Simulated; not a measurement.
# Charge state +1 of Na_i (void) in MgF2 (P4_2/mnm)

Aim: the structure, spin and electronic states of Na_i (void) in MgF2 (P4_2/mnm) with charge +1. The model is a cell of 72 host atoms with 1 Na put in.

Method: plane-wave PAW DFT, PBEsol; relaxation and single points of a defect supercell at fixed charge in a uniform background.

## 1. Set-up

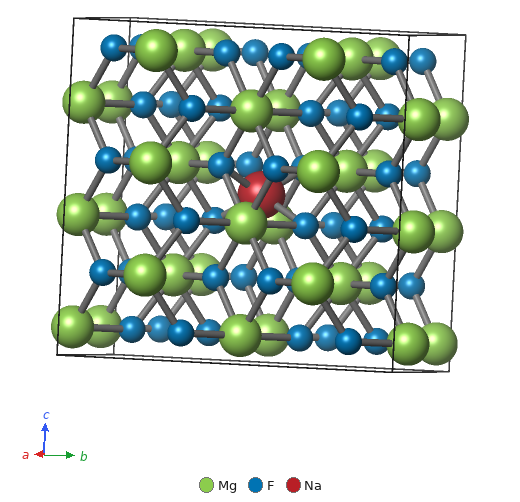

The starting structure, seen slightly off an axis (magnesium green, fluorine blue, sodium red). Some periodic images of atoms are drawn too.

The cell holds 73 atoms: 24 Mg, 48 F and 1 Na. Its edges and angles: a = 9.279 Å, b = 9.279 Å, c = 9.191 Å, α = 90.0°, β = 90.0°, γ = 90.0°. It derives from MgF2 (space group P4_2/mnm). Nearest the centre at fractional (0.000, 0.250, 0.250): Na73 at 0.00 Å, F6 at 1.84 Å, F45 at 1.84 Å, F40 at 1.84 Å, F11 at 1.84 Å, Mg26 at 2.44 Å, Mg8 at 2.44 Å, Mg37 at 2.44 Å. The cell carries charge +1.

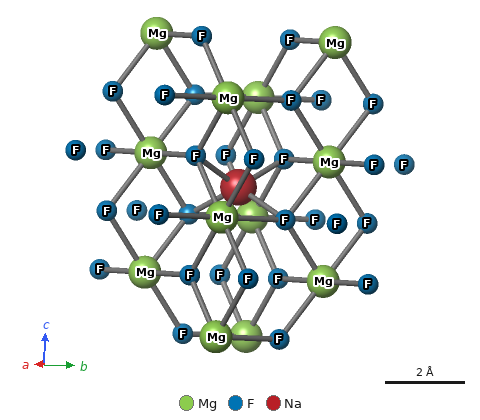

The atoms within 5 Å of the centre. Bonds to atoms that aren't drawn are left out.

Structure file:

```xyz
73
Lattice="9.2787 0.0000 0.0000 0.0000 9.2787 0.0000 0.0000 0.0000 9.1909" Properties=species:S:1:pos:R:3 pbc="T T T"
Mg    2.3197    2.3197    1.5318
Mg    0.0000    0.0000    0.0000
F     3.2315    3.2315    0.0000
F     3.7276    0.9118    1.5318
F     1.4079    1.4079    0.0000
F     0.9118    3.7276    1.5318
Mg    2.3197    2.3197    4.5955
Mg    0.0000    0.0000    3.0636
F     3.2315    3.2315    3.0636
F     3.7276    0.9118    4.5955
F     1.4079    1.4079    3.0636
F     0.9118    3.7276    4.5955
Mg    2.3197    2.3197    7.6591
Mg    0.0000    0.0000    6.1273
F     3.2315    3.2315    6.1273
F     3.7276    0.9118    7.6591
F     1.4079    1.4079    6.1273
F     0.9118    3.7276    7.6591
Mg    2.3197    6.9591    1.5318
Mg    0.0000    4.6394    0.0000
F     3.2315    7.8709    0.0000
F     3.7276    5.5512    1.5318
F     1.4079    6.0472    0.0000
F     0.9118    8.3669    1.5318
Mg    2.3197    6.9591    4.5955
Mg    0.0000    4.6394    3.0636
F     3.2315    7.8709    3.0636
F     3.7276    5.5512    4.5955
F     1.4079    6.0472    3.0636
F     0.9118    8.3669    4.5955
Mg    2.3197    6.9591    7.6591
Mg    0.0000    4.6394    6.1273
F     3.2315    7.8709    6.1273
F     3.7276    5.5512    7.6591
F     1.4079    6.0472    6.1273
F     0.9118    8.3669    7.6591
Mg    6.9591    2.3197    1.5318
Mg    4.6394    0.0000    0.0000
F     7.8709    3.2315    0.0000
F     8.3669    0.9118    1.5318
F     6.0472    1.4079    0.0000
F     5.5512    3.7276    1.5318
Mg    6.9591    2.3197    4.5955
Mg    4.6394    0.0000    3.0636
F     7.8709    3.2315    3.0636
F     8.3669    0.9118    4.5955
F     6.0472    1.4079    3.0636
F     5.5512    3.7276    4.5955
Mg    6.9591    2.3197    7.6591
Mg    4.6394    0.0000    6.1273
F     7.8709    3.2315    6.1273
F     8.3669    0.9118    7.6591
F     6.0472    1.4079    6.1273
F     5.5512    3.7276    7.6591
Mg    6.9591    6.9591    1.5318
Mg    4.6394    4.6394    0.0000
F     7.8709    7.8709    0.0000
F     8.3669    5.5512    1.5318
F     6.0472    6.0472    0.0000
F     5.5512    8.3669    1.5318
Mg    6.9591    6.9591    4.5955
Mg    4.6394    4.6394    3.0636
F     7.8709    7.8709    3.0636
F     8.3669    5.5512    4.5955
F     6.0472    6.0472    3.0636
F     5.5512    8.3669    4.5955
Mg    6.9591    6.9591    7.6591
Mg    4.6394    4.6394    6.1273
F     7.8709    7.8709    6.1273
F     8.3669    5.5512    7.6591
F     6.0472    6.0472    6.1273
F     5.5512    8.3669    7.6591
Na    0.0000    2.3197    2.2977
```

Screening for the image-charge correction: ε∞ = (2.03, 2.03, 2.06), ε0 = (5.73, 5.73, 4.84), from a response run on this crystal (DFPT, PBEsol) at that run's own cell.

The cell's shortest repeat is 9.2 Å.

## 2. Relaxation, PBEsol

Random displacements of about 0.05 Å break the site symmetry at the start, so that the relaxation can reach a distorted minimum if there is one. Forces are taken at one point at (¼, ¼, ¼). The cell holds 1 electron fewer than the neutral one, with a uniform background that keeps it neutral on the whole.

Input file qp1.relax/input.yaml:

```yaml
crystal:
  lattice:
    - [4.63936861, 0.0, 0.0]
    - [0.0, 4.63936861, 0.0]
    - [0.0, 0.0, 3.06364118]
  atoms:
    - { symbol: Mg, position: [0.5, 0.5, 0.5] }
    - { symbol: Mg, position: [0.0, 0.0, 0.0] }
    - { symbol: F, position: [0.69653738, 0.69653738, 0.0] }
    - { symbol: F, position: [0.80346262, 0.19653738, 0.5] }
    - { symbol: F, position: [0.30346262, 0.30346262, 0.0] }
    - { symbol: F, position: [0.19653738, 0.80346262, 0.5] }
  supercell: [2, 2, 3]
  defects: [{ interstitial: { symbol: Na, position: [0.0, 0.25, 0.25] } }]
total_charge: 1
basis:
  ecutwfc: 420
  xc_grid: 2
hamiltonian:
  xc: pbesol
  pseudopotentials: { kind: paw, paw: { folder: soft_1 }, xc_functional: pbe }
kpoints:
  mp_grid: { grid: [1, 1, 1], shift: [0.25, 0.25, 0.25] }
scf:
  occupations: { method: fixed }
  max_iter: 80
output:
  forces: true
  charged_corrections: { epsilon: [2.03, 2.03, 2.06], static_epsilon: [5.73, 5.73, 4.84] }
relax:
  f_tol: 0.02
  max_steps: 80
  random_displacement: { amplitude: 0.05, seed: 9780 }
checkpoint:
  write: "../qp1.relax.run"
  compress: false
  write_wavefunctions: true
  write_every: 100000
```

On the command line:

```console
$ dft run input.yaml --threads 4 --pin off --max-ram 7536MiB --backend cpu --events-out ev --progress --plain --runs-dir out
```

Numbers of over 12 decimals in the logs are rounded to 6 here.

What it wrote:

```text
[... repeated set-up lines and file paths are left out, and long positions are rounded to six places ...]
Engine: dft, aarch64-unknown-linux-gnu
Pseudopotentials: kind: paw
Pseudopotential: Mg, paw, valence charge 10, recommended cutoff 420 eV (normal), soft_1/Mg.paw
Pseudopotential: F, paw, valence charge 7, recommended cutoff 420 eV (normal), soft_1/F.paw
Pseudopotential: Na, paw, valence charge 9, recommended cutoff 420 eV (normal), soft_1/Na.paw
Functional definition: PBEsol
  exchange = pbesol_x
  correlation = pbesol_c
Crystal: 73 atoms, lattice volume = 791.292 Å³
Basis set: ecut = 420 eV, 15483 PW (Γ), exchange–correlation on 128×128×128 points (8 copies of the dense FFT grid, shifted against one another)
Bands: 365, of which v1, the nominal top of the filled ones, is band 292 counted from 1 (291 counted from 0)
Symmetry: 1 space group operations
k-points: 1
Non-local potential: Mg, projectors of the file, l = 0: 3, l = 1: 2, l = 2: 1
Non-local potential: F, projectors of the file, l = 0: 2, l = 1: 2, l = 2: 1
Non-local potential: Na, projectors of the file, l = 0: 3, l = 1: 2, l = 2: 1
PAW form: soft (Blöchl's): semilocal exchange-correlation on the pseudo side does not see the compensation charge
PAW frozen core: Mg, regenerated for the run's functional, and the local potential with it (the file was generated under x = pbe(κ = 0.804, μ = 0.219515), c = pbe(β = 0.066725))
PAW frozen core: F, regenerated for the run's functional, and the local potential with it (the file was generated under x = pbe(κ = 0.804, μ = 0.219515), c = pbe(β = 0.066725))
PAW frozen core: Na, regenerated for the run's functional, and the local potential with it (the file was generated under x = pbe(κ = 0.804, μ = 0.219515), c = pbe(β = 0.066725))
PAW one-centre angular grid: Mg, 110 points (default); XC on 64 Gauss nodes
PAW one-centre angular grid: F, 110 points (default); XC on 64 Gauss nodes
PAW one-centre angular grid: Na, 110 points (default); XC on 64 Gauss nodes
Initial density: superposition of atomic densities (chi_scale 0.1, normalization cell, long waves kept (reshape's long-wave potential 0.54 eV rms))
Initial wavefunctions: pseudopotential atomic-orbital guess
Functional: x = pbesol(κ = 0.804, μ = 0.123457), c = pbesol(β = 0.046)
SCF iter   1: F=—  HF=-85939.194232 eV  |F-HF|=—  |Δ(HF+E_count)|=         —  Δρ=1.21e-1  dr2=8.16e1  ethr=3.10e-3  ⟨swp⟩=5.0  Hψ=1085  notcnv=0  defer=70
preconditioner: auto → Resta (q_TF=auto, 2.594 Å⁻¹)  ε∞=3.0  [insulator: Δε(μ)=4.449 eV  Ē_g=18.271 eV  n_scr=250 (ndim 8)  ℏωp=25.9 eV  f_vac=0.004  ε∞_Penn≈3.0]
SCF iter   2: F=—  HF=-85914.096833 eV  |F-HF|=—  |Δ(HF+E_count)|=    2.51e1  Δρ=5.05e-2  dr2=1.80e1  ethr=3.10e-3  ⟨swp⟩=3.0  Hψ=666  notcnv=0  defer=69
SCF iter   3: F=—  HF=-85910.297890 eV  |F-HF|=—  |Δ(HF+E_count)|=    3.80e0  Δρ=1.96e-2  dr2=3.28e0  ethr=3.08e-3  ⟨swp⟩=3.0  Hψ=661  notcnv=0  defer=69
SCF iter   4: F=—  HF=-85909.487209 eV  |F-HF|=—  |Δ(HF+E_count)|=   8.11e-1  Δρ=4.63e-3  dr2=2.00e-1  ethr=5.62e-4  ⟨swp⟩=3.0  Hψ=448  notcnv=0  defer=69
SCF iter   5: F=—  HF=-85909.489256 eV  |F-HF|=—  |Δ(HF+E_count)|=   2.05e-3  Δρ=1.69e-3  dr2=1.61e-2  ethr=3.43e-5  ⟨swp⟩=2.0  Hψ=671  notcnv=0  defer=71
SCF iter   6: F=—  HF=-85909.500576 eV  |F-HF|=—  |Δ(HF+E_count)|=   1.13e-2  Δρ=1.24e-3  dr2=6.58e-3  ethr=2.76e-6  ⟨swp⟩=2.0  Hψ=576  notcnv=0  defer=71
SCF iter   7: F=—  HF=-85909.501833 eV  |F-HF|=—  |Δ(HF+E_count)|=   1.26e-3  Δρ=1.68e-4  dr2=1.39e-4  ethr=1.13e-6  ⟨swp⟩=2.0  Hψ=493  notcnv=0  defer=71
SCF iter   8: F=—  HF=-85909.502017 eV  |F-HF|=—  |Δ(HF+E_count)|=   1.85e-4  Δρ=6.49e-5  dr2=2.29e-5  ethr=2.38e-8  ⟨swp⟩=2.0  Hψ=586  notcnv=0  defer=71
SCF iter   9: F=-85909.502045 eV  HF=-85909.502046 eV  |F-HF|=9.76e-7  |Δ(HF+E_count)|=   2.84e-5  Δρ=2.46e-5  dr2=2.78e-6  ethr=1.71e-9  ⟨swp⟩=4.0  Hψ=1117  notcnv=0
SCF 1 converged in 9 iterations: F = -85909.502045 eV  dr2 = 2.78e-6
  greatest PAW one-centre occupation: 1.003 electrons in one spin orbital (limit 2), on the Na atom at site 72 (counted from 0), in its partial waves of l = 1
relax step   1: F+E_penalty+E_count = -85909.50204488 eV  Δ(F+E_penalty+E_count) = +0.000e0 eV  max|allowed force component| = 3.044e0 eV/Å  Δτ_max = 0.0000 Å  (9 SCF iters, dr2 threshold 1.00e-5 eV, accepted)
[... the SCF cycles and remarks between the steps are left out from here to the last step ...]
relax step   2: F+E_penalty+E_count = -85911.20842781 eV  Δ(F+E_penalty+E_count) = -1.706e0 eV  max|allowed force component| = 2.053e0 eV/Å  Δτ_max = 0.0911 Å  (5 SCF iters, dr2 threshold 1.00e-4 eV, accepted)
relax step   3: F+E_penalty+E_count = -85912.75809132 eV  Δ(F+E_penalty+E_count) = -1.550e0 eV  max|allowed force component| = 3.593e-1 eV/Å  Δτ_max = 0.1766 Å  (6 SCF iters, dr2 threshold 1.00e-4 eV, accepted)
relax step   4: F+E_penalty+E_count = -85912.84199920 eV  Δ(F+E_penalty+E_count) = -8.391e-2 eV  max|allowed force component| = 2.102e-1 eV/Å  Δτ_max = 0.2000 Å  (6 SCF iters, dr2 threshold 8.07e-6 eV, accepted)
relax step   5: F+E_penalty+E_count = -85912.91456326 eV  Δ(F+E_penalty+E_count) = -7.256e-2 eV  max|allowed force component| = 1.782e-1 eV/Å  Δτ_max = 0.2000 Å  (7 SCF iters, dr2 threshold 2.76e-6 eV, accepted)
relax step   6: F+E_penalty+E_count = -85912.96807033 eV  Δ(F+E_penalty+E_count) = -5.351e-2 eV  max|allowed force component| = 6.454e-2 eV/Å  Δτ_max = 0.2000 Å  (6 SCF iters, dr2 threshold 1.09e-5 eV, accepted)
relax step   7: F+E_penalty+E_count = -85912.97495224 eV  Δ(F+E_penalty+E_count) = -6.882e-3 eV  max|allowed force component| = 8.150e-3 eV/Å  Δτ_max = 0.0827 Å  (6 SCF iters, dr2 threshold 5.46e-7 eV, accepted)
iter 1 solved again at ethr=9.00e-11 eV; its pass at ethr=3.10e-3 eV (dr2=5.25e-7 eV) is discarded
SCF iter   1: F=—  HF=-85912.975045 eV  |F-HF|=—  |Δ(HF+E_count)|=         —  Δρ=8.94e-6  dr2=5.24e-7  ethr=9.00e-11  ⟨swp⟩=1.0  Hψ=889  notcnv=0  defer=69
SCF iter   2: F=—  HF=-85912.974952 eV  |F-HF|=—  |Δ(HF+E_count)|=   9.24e-5  Δρ=4.16e-6  dr2=1.78e-7  ethr=8.97e-11  ⟨swp⟩=2.0  Hψ=588  notcnv=0  defer=69
SCF iter   3: F=-85912.974952 eV  HF=-85912.974952 eV  |F-HF|=9.02e-9  |Δ(HF+E_count)|=   9.42e-8  Δρ=2.51e-6  dr2=5.22e-8  ethr=1.71e-11  ⟨swp⟩=4.0  Hψ=1035  notcnv=0
SCF 8 converged in 3 iterations: F = -85912.974952 eV  dr2 = 5.22e-8
relax step   8: F+E_penalty+E_count = -85912.97495237 eV  Δ(F+E_penalty+E_count) = -1.243e-7 eV  max|allowed force component| = 7.655e-3 eV/Å  Δτ_max = 0.0000 Å  (3 SCF iters, accepted)
NSCF: frozen V_eff on 1 k-points
the band table was solved once a step of the walk had ended and its energy, with any forces and stress, was formed, with the checks that follow a solve (1478 applications of the Hamiltonian). They found nothing against the state; [...]
SCF converged after 3 iterations
Free energy (F): -85912.974952 eV
Harris-Foulkes:  -85912.974952 eV  (|F-HF|=9.02e-9)
Internal energy: -85912.974952 eV  (E = F + TS)
E sigma→0 (E₀):  -85912.974952 eV
Fermi energy:    2.318697 eV
--- Per-component energies (eV) ---
  E_band       = -9980.555900
  E_kinetic    = 11360.099631
  E_local      = -67190.343018  (includes V_loc(G=0)·N_el)
  E_nonlocal   = 9166.273860
  E_hartree    = 23448.773261
  E_xc         = -4340.048360
  E_vxc        = -5606.010485  (∫ρ·V_xc dr)
  E_paw        = -16757.346696  (= ΣΔE_a)
  E_vpaw       = -4608.159491  (= ΣTr[D̂ρ^β])
  E_aug_tail   = 0.029513  (compensation charges beyond the density's cutoff)
  E_ewald      = -41603.917780
  E_core_change = 3.504637  (= ΣΔE_core)
  E_smearing   = -0.000000  (= −TS)
  E_closure    = 0.000000  (closes the sum)
  E_deformation_potential = 13.121727  (in the stress; not in F)
  Σ components = -85912.974952   (vs F -85912.974952, Δ=0.00e0)
--- Forces (eV/Å), atoms counted from 1 ---
  atom   1  Mg    -0.00175907    -0.00028870     0.00071380
  atom   2  Mg    -0.00058553    -0.00081177    -0.00027464
  [... 3 atoms left out ...]
  atom   6  F     -0.00276989    -0.00271971     0.00099075
  [... 1 atom left out ...]
  atom   8  Mg    -0.00019286    -0.00056473    -0.00077602
  [... 2 atoms left out ...]
  atom  11  F     -0.00100256    -0.00064667    -0.00045624
  atom  12  F      0.00208332     0.00248020     0.00150649
  [... 13 atoms left out ...]
  atom  26  Mg    -0.00016907     0.00025152    -0.00053012
  [... 10 atoms left out ...]
  atom  37  Mg     0.00192173     0.00041328     0.00062516
  [... 2 atoms left out ...]
  atom  40  F      0.00302857     0.00279088     0.00107560
  [... 4 atoms left out ...]
  atom  45  F      0.00103204     0.00046326    -0.00041943
  [... 27 atoms left out ...]
  atom  73  Na    -0.00002248     0.00007846     0.00765729
  max |Σ_I F_I| component: 1.67e-4 eV/Å
--- Charged-cell corrections in eV (Makov–Payne, q = +1.000 e, ε = [5.730, 5.730, 4.840]) ---
  F (periodic)     = -85912.974952  (uncorrected; the corrections below are reported, never added to it)
  E_corr1          = +0.406973  (monopole, q²α_M/2ε̄L, of the cell on which ε is isotropic)
  F Makov-Payne    = -85912.567980  (F + E_corr1; no measured alignment; for a localised charge, not one spread in a band: unchecked)
  no potential alignment in this run, which stands beside a crystal: run the host's input off dft write-host-input, and read the two finished runs by dft place-levels (neither reads a slab, a wire or a sheet, whose cell leaves a vacuum)
--- Band table (eV) ---
  k-point 0: bands = ["-68.4890", "-68.4889", "-68.2425", "-68.2423", [... 357 left out ...] "17.9790", "18.0317", "18.0742", "18.1016"]
--- Relaxed structure (8 steps of the walk, 8 accepted, 0 SCFs on fresh bases) ---
  F+E_penalty+E_count = -85912.97495237 eV   max|allowed force component| = 7.655e-3 eV/Å
  atoms:
    - { symbol: Mg, position: [0.264368, 0.249453, 0.161059] }
    - { symbol: Mg, position: [-0.000912, 0.001150, -0.002551] }
    [... 3 atoms left out ...]
    - { symbol: F, position: [0.093634, 0.399043, 0.176175] }
    [... 1 atom left out ...]
    - { symbol: Mg, position: [0.008569, -0.030844, 0.331565] }
    [... 2 atoms left out ...]
    - { symbol: F, position: [0.178181, 0.126719, 0.331373] }
    - { symbol: F, position: [0.092903, 0.398339, 0.486343] }
    [... 13 atoms left out ...]
    - { symbol: Mg, position: [-0.008472, 0.529815, 0.331566] }
    [... 10 atoms left out ...]
    - { symbol: Mg, position: [0.735719, 0.249513, 0.161058] }
    [... 2 atoms left out ...]
    - { symbol: F, position: [0.906451, 0.099917, 0.176174] }
    [... 4 atoms left out ...]
    - { symbol: F, position: [0.821908, 0.372253, 0.331373] }
    [... 27 atoms left out ...]
    - { symbol: Na, position: [4.224107631481564e-5, 0.249483, 0.330137] }
```

Run time: 1.8 min. Hardware: 4 threads of Arm Neoverse V1, shared host; peak memory 1.8 GiB.

Relaxation path:

```
step  energy less that of the first step (eV)  largest force component (eV/Å)
   1                                   0.0000                          3.0441
   2                                  -1.7064                          2.0530
   3                                  -3.2560                          0.3593
   4                                  -3.3400                          0.2102
   5                                  -3.4125                          0.1782
   6                                  -3.4660                          0.0645
   7                                  -3.4729                          0.0081
   8                                  -3.4729                          0.0077
```

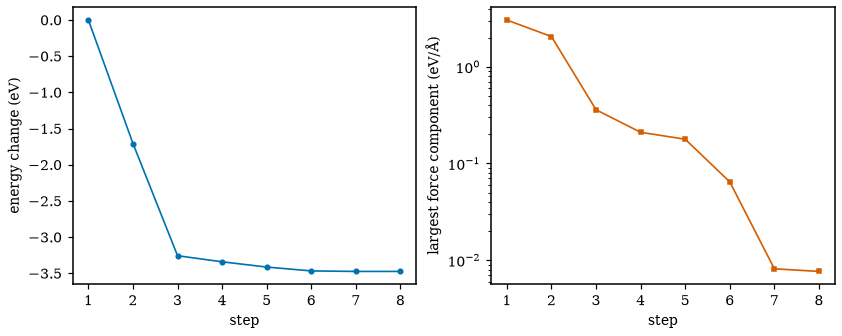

Energy and largest force along the relaxation.

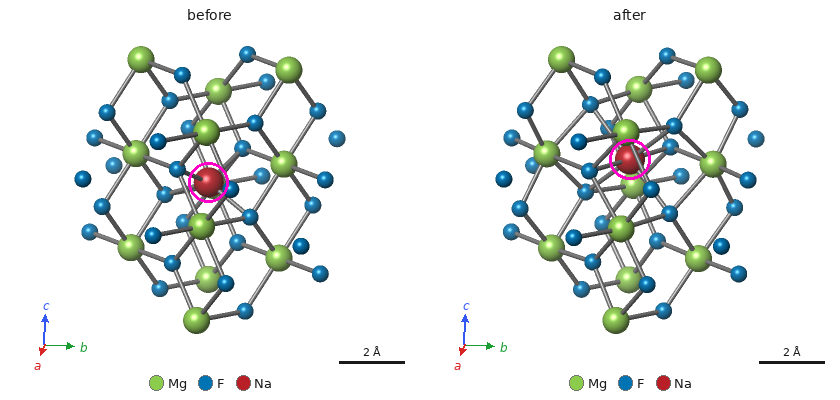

Before and after: the atoms that start within 5 Å of the centre. Na73, which moves most, is ringed if it is among them. Bonds to atoms that aren't drawn are left out.

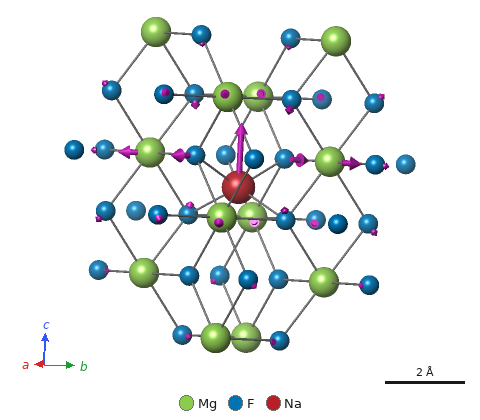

Displacements in the relaxation from the typed sites near the centre, exaggerated, the mean shift taken out; the longest in the cell stands for 0.74 Å. Bonds to atoms that aren't drawn are left out.

The atoms that moved most (Å, from the sites as typed, ahead of the random displacement, the mean shift of all atoms taken out):

| atom | dx | dy | dz | length |
| --- | --- | --- | --- | --- |
| Na73 | 0.000 | 0.000 | 0.743 | 0.743 |
| F45 | -0.245 | 0.227 | -0.011 | 0.334 |
| F11 | 0.245 | -0.227 | -0.011 | 0.334 |
| Mg26 | -0.079 | 0.281 | -0.010 | 0.292 |
| Mg8 | 0.079 | -0.281 | -0.010 | 0.292 |
| Mg37 | -0.133 | 0.000 | -0.045 | 0.140 |
| Mg1 | 0.133 | 0.000 | -0.045 | 0.140 |
| F12 | -0.050 | -0.027 | -0.119 | 0.132 |

The largest force component ends at 0.0077 eV/Å, within the tolerance of 0.02 eV/Å. The energy fell by 3.47 eV, counted from the randomly displaced start.

Neighbours of Na73 at the end:

```csv
atom,distance (Å)
F11,2.007
F45,2.007
F6,2.164
F40,2.164
F46,2.171
F12,2.171
Mg8,2.602
Mg26,2.602
```

(Part 1 of 2 ends here.)

[Logs are printed without paths, hosts, clocks, repeated set-up lines and the standing remarks that a program may print on its own settings, such as how far it seeks lower states.]

[Hosts, paths, dates, database ids (printed as entryN), source tags and the programs' standing remarks are cut or masked in the printed files.]

[A defect's name tells the site on which it was built; relaxed atoms can leave that site.]

[For some hosts the program warned that the k-mesh of the response run may be too coarse for force constants and the static dielectric constant; such warnings are not shown here.]
